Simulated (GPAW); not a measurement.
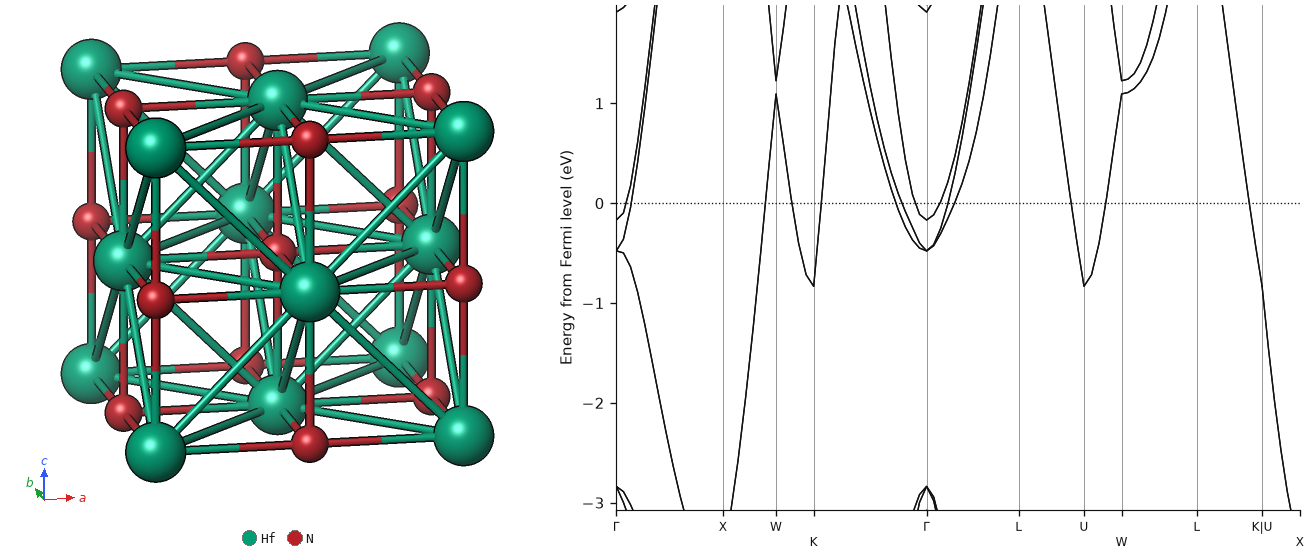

Band structure, beside the structure. Energies are counted from the Fermi level.

This input was run:

run.py:
```python
import numpy as np
from ase.dft.bandgap import bandgap
from ase.io import read, write
from ase.units import GPa
from gpaw import GPAW, PW, setup_paths
from gpaw.spinorbit import soc_eigenstates

setup_paths.insert(0, '.')

atoms = read('POSCAR')

calc = GPAW(mode=PW(800),
            xc='PBEsol',
            kpts={'size': (8, 8, 8), 'gamma': True},
            occupations={'name': 'fermi-dirac', 'width': 0.05},
            nbands=19,
            convergence={'density': 1e-05, 'energy': 1e-05},
            maxiter=150,
            txt='gpaw.txt')
atoms.calc = calc
energy = atoms.get_potential_energy()
forces = atoms.get_forces()
stress = atoms.get_stress()
calc.write('gs.gpw')
write('result.traj', atoms)
print(f'Energy: {energy:.6f} eV')
print('Forces (eV/A):')
print(forces.round(4))
print('Stress (GPa):', (stress / GPa).round(3))
print('Fermi level:', round(calc.get_fermi_level(), 4), 'eV')
print(f'Gap: {bandgap(calc)[0]:.4f} eV, direct: {bandgap(calc, direct=True)[0]:.4f} eV')

path = atoms.cell.bandpath('GXWKGLUWLK,UX', npoints=100, eps=1e-4)
bs_calc = calc.fixed_density(kpts=path, symmetry='off', nbands=28,
                             convergence={'bands': 'CBM+6.0', 'eigenstates': 1e-6}, txt='bands.txt')
bs = bs_calc.band_structure()
bs.write('bs.json')
print(f'Gap on the path: {bandgap(bs_calc)[0]:.4f} eV')

soc = soc_eigenstates(bs_calc, theta=0, phi=0)
np.savetxt('soc_bands.dat', soc.eigenvalues(), fmt='%.4f')
mesh = soc_eigenstates('gs.gpw', theta=0, phi=0)
np.savetxt('soc_mesh.dat', mesh.eigenvalues(), fmt='%.4f')
print('Fermi level with spin-orbit coupling:', round(mesh.fermi_level, 4), 'eV')
```

POSCAR:
```
HfN
1.0
    0.0000000000      2.2560000000      2.2560000000
    2.2560000000      0.0000000000      2.2560000000
    2.2560000000      2.2560000000      0.0000000000
Hf N
1 1
Direct
    0.0000000000      0.0000000000      0.0000000000
    0.5000000000      0.5000000000      0.5000000000
```

System: rocksalt HfN, space group Fm-3m (No. 225), 2 atoms in the primitive cell.

GPAW 26.7.0; PBEsol, PAW data sets generated in the run's folder for this functional, spin-orbit coupling, no magnetisation, 8×8×8 k mesh, 800 eV cutoff, Fermi-Dirac smearing of 0.05 eV.

Does this material conduct, going by its bands?

Answer. A metal: 6 spinor bands cross the Fermi level along this path (the two partners of a degenerate pair count as two).

On which lines of the path do bands cross the Fermi level?

Answer. Bands cross the Fermi level on Γ–X, X–W, W–K, K–Γ, Γ–L, L–U, U–W and L–K, and not on W–L and U–X.

Spin-orbit coupling was added after a scalar SCF, so levels and gaps hold it while energy, forces, pressure and moments don't. This program's spin-orbit splittings come out too wide for heavy elements. The k mesh is thin for a metal, so its Fermi level is uncertain by some hundredths of an eV. Bands are joined in order of energy, so crossings between the computed points show as kinks or gaps.

The PBEsol band structure behind this (2 atoms in its input) took 51 s on one thread of Arm Neoverse V1. The host was shared with other jobs.
